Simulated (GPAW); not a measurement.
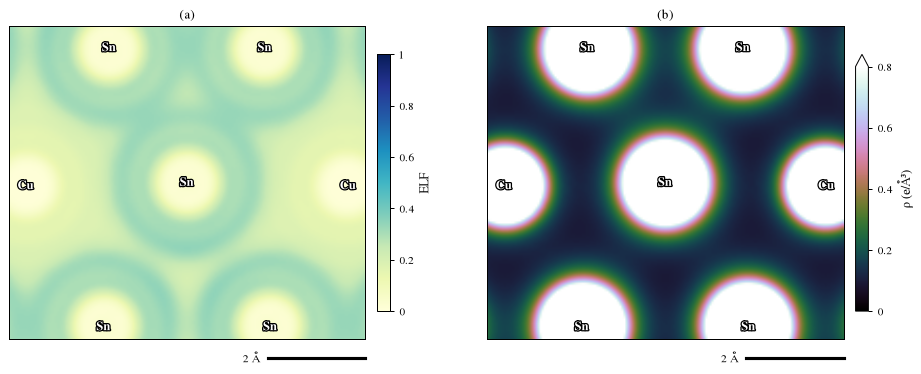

Figure. CuSn$_{3}$. (a) ELF; (b) valence electron density on the (001) plane of the conventional cell.

Space group P6₃/mmc; a structure from a database of computed crystals, not necessarily the ambient phase; computed pressure about −3 GPa in this cell.

Theory: GPAW 26.7.0, Kohn-Sham DFT of a periodic cell, PBEsol, PAW data sets made by gpaw-setup for the functional.

Core electrons are frozen (PAW), and the valence fields are smoothed inside the atomic spheres.

```
Sn Cu
1.0
     6.62288    0.00000    0.00000
    -3.31144    5.73559    0.00000
     0.00000    0.00000    5.00481
Sn Cu
6 2
Direct
  0.17234 0.34468 0.25000
  0.17234 0.82766 0.25000
  0.65532 0.82766 0.25000
  0.82766 0.65532 0.75000
  0.82766 0.17234 0.75000
  0.34468 0.17234 0.75000
  0.33333 0.66667 0.75000
  0.66667 0.33333 0.25000
```

**Read the bonding off the picture.**

Atoms in the plane: Sn and Cu. Sn–Sn (3.20 Å): ρ is about 0.17 e/Å³ halfway; the ELF is about 0.35 at the midpoint. Between the atoms the lowest density in this plane is 0.09 e/Å³.

Cost: the PBEsol single point behind this (8 atoms in its input) took 3.7 min on one thread of Intel Xeon Platinum 8488C (Sapphire Rapids). The host was shared, so the time is rough.
